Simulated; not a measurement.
**AlH₃O (triplet): trial inputs and their diagnosis at distance Al1–H4 along a hydrogen transfer = 1.475 Å**

2 inputs are run for AlH₃O (triplet) as typed; the log has to tell whether the result can be used and what must change.

Program: an electronic-structure code, Gaussian basis. Level of theory: the settings change from run to run. These are calculated values, not measurements.

13 further runs of the same task are left out: 9 for a known fault of the program, 1 for a mislabelled method, 3 that didn't finish.

## 1. The geometry

The geometry derives from fragments relaxed apart (PBE0/def2-TZVP) and kept rigid, so it is no stationary point. A hydrogen atom is moved between rigid fragments.

5 atoms, charge 0, spin multiplicity 3.

Atoms are counted from 1 here; the program's logs count them from 0.

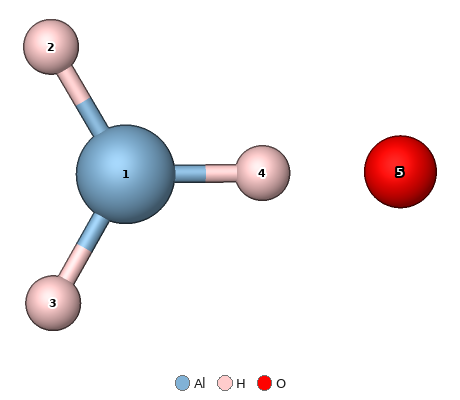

The geometry (aluminium light blue, hydrogen pink, oxygen red); atoms are numbered from 1 in the order of the file.

## 2. Attempt 1

Contents of in.yaml:

```yaml
crystal:
  periodic: [false, false, false]
  atoms:
    - {symbol: Al, position_ang: [-1.028730, 0.000000, 0.000000]}
    - {symbol: H, position_ang: [-1.821654, 1.373384, 0.000000]}
    - {symbol: H, position_ang: [-1.821654, -1.373384, 0.000000]}
    - {symbol: H, position_ang: [0.446270, 0.000000, 0.000000]}
    - {symbol: O, position_ang: [1.936270, 0.000000, 0.000000]}
basis:
  gaussian: {orbitals: cc-pVDZ}
magnetization: {spin_polarized: false, initial_magnetization: 2}
correlation: {method: sc_nevpt2, electrons: outside_noble_gas, active_space: {window: {electrons: 4, orbitals: 4}, states: [{multiplicity: 3, weights: [1, 1]}], root: 5}}
```

On the command line:

```bash
$ dft run in.yaml --threads 1 --pin off --events-out ev --progress --plain --max-ram 2393MiB
```

Output:

```text
Error: the active space averages no state 5, counted from zero
```

It took 0.03 s on 1 thread of AMD EPYC 9R45, shared host.

What is wrong: The run was refused. The root asked for lies beyond the states averaged. Cure: average more states or name a lower root.

## 3. Attempt 2

Contents of in.yaml:

```yaml
crystal:
  periodic: [false, false, false]
  atoms:
    - {symbol: Al, position_ang: [-1.028730, 0.000000, 0.000000]}
    - {symbol: H, position_ang: [-1.821654, 1.373384, 0.000000]}
    - {symbol: H, position_ang: [-1.821654, -1.373384, 0.000000]}
    - {symbol: H, position_ang: [0.446270, 0.000000, 0.000000]}
    - {symbol: O, position_ang: [1.936270, 0.000000, 0.000000]}
basis:
  gaussian: {orbitals: def2-TZVP}
magnetization: {spin_polarized: false, initial_magnetization: 2}
correlation: {active_space: {ras: {orbitals: [5, 2, 73], electrons: 32, max_holes: 2, max_particles: 2}, fixed_orbitals: true}}
output: {forces: true}
```

Same command.

Output:

```text
Functional definition: HF
  name "HF"
  cite "Fock, Z. Phys. 61, 126 (1930) doi:10.1007/BF01340294"
  parent pbe
  exchange = exact_x
  correlation = 0
580 factors; integrals over basis functions are off by at most 2.0e-3 eV
mean field evaluation 1: about -8645.3799 eV, gradient 5.4e1 eV
mean field evaluation 2: about -8645.3839 eV, gradient 5.4e1 eV
mean field evaluation 4: about -8651.0559 eV, gradient 3.8e1 eV
mean field evaluation 8: about -8664.3433 eV, gradient 5.2e0 eV
mean field evaluation 16: about -8664.4778 eV, gradient 4.0e-6 eV
mean field evaluation 32: about -8663.4293 eV, gradient 4.8e-1 eV
mean field evaluation 64: about -8664.3470 eV, gradient 8.7e0 eV
mean field evaluation 96: about -8664.4733 eV, gradient 1.9e-1 eV
mean field evaluation 128: about -8658.6633 eV, gradient 7.0e-1 eV
mean field evaluation 160: about -8664.4600 eV, gradient 1.6e-1 eV
mean field evaluation 192: about -8655.9288 eV, gradient 3.4e0 eV
mean field evaluation 224: about -8611.7071 eV, gradient 5.2e1 eV
mean field -8664.47783187 eV, -318.4136873271 hartree, gradient 4.0e-6 eV, S^2 2.000000; 17 other end points of the search recorded, 0 dependent functions left out
reference -8664.47783187 eV, -318.4136873271 hartree; 13, 11 occupied and 73, 75 virtual orbitals, 580 factors
Error: 32 electrons in 80 orbitals form no window around the highest filled level of the reference
```

Run time: 2.1 s. Hardware: 1 thread of AMD EPYC 9R45, shared host.

Diagnosis: The run stopped with an error. The electron count of the restricted space is wrong. To mend it, count the correlated electrons again.

## 4. Summary

```
attempt                level                ended                                                cause    time
      1  NEVPT2(4,4)/cc-pVDZ              refused   the root asked for lies beyond the states averaged  0.03 s
      2       CISD/def2-TZVP  stopped by an error  the electron count of the restricted space is wrong   2.1 s
```

1 refused, 1 stopped by an error.
